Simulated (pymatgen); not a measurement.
# Co₂C seen with X-rays and with neutrons

Co₂C in the orthorhombic space group Pnnm; a = 4.371 Å, b = 4.447 Å and c = 2.897 Å. Both patterns were computed from this one structure by kinematic theory, for X-rays of 0.4959 Å and neutrons of 2.41 Å (nuclear scattering alone). The axis d doesn’t depend on the wavelength, so lines of the same planes stand at the same place.

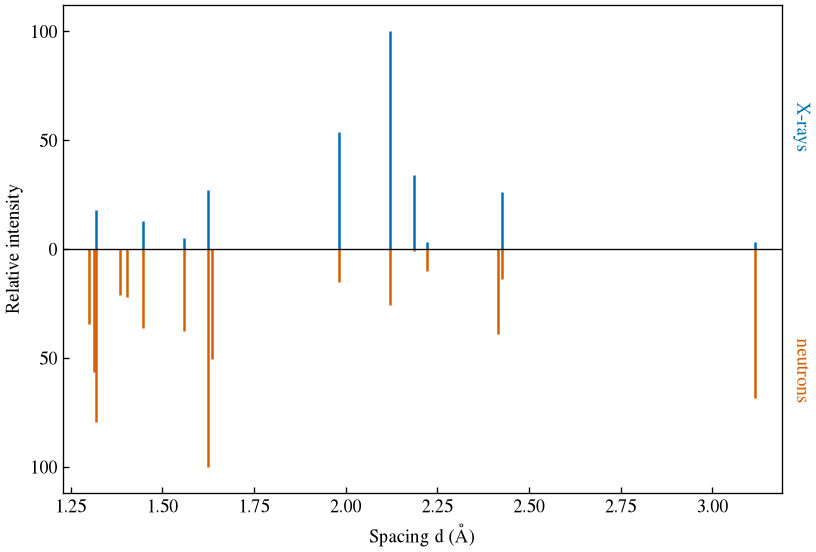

In the range that both cover, (111) (d = 2.122 Å) is the strongest line with X-rays and (211) (d = 1.624 Å) with neutrons. (211) goes from 27 % with X-rays to 100 % with neutrons. (111) goes from 100 % with X-rays to 26 % with neutrons. X-rays scatter from electrons, so Co with 27 of them outweighs C with 6, and the atoms' scattering falls off towards small d. Neutrons scatter from nuclei, without such a fall-off, and with scattering lengths that have nothing to do with the number of electrons: 2.5 fm for Co and 6.6 fm for C. Both patterns are scaled to their strongest line in the range shown; lines under about 2 % are missing.

Measured cost of the runs behind these results (pymatgen, Co2C), all on 1 thread of Arm Neoverse V2, shared host:

| run | wall time |
| --- | --- |
| X-ray powder pattern | 1.2 s |
| neutron powder pattern | 1.2 s |
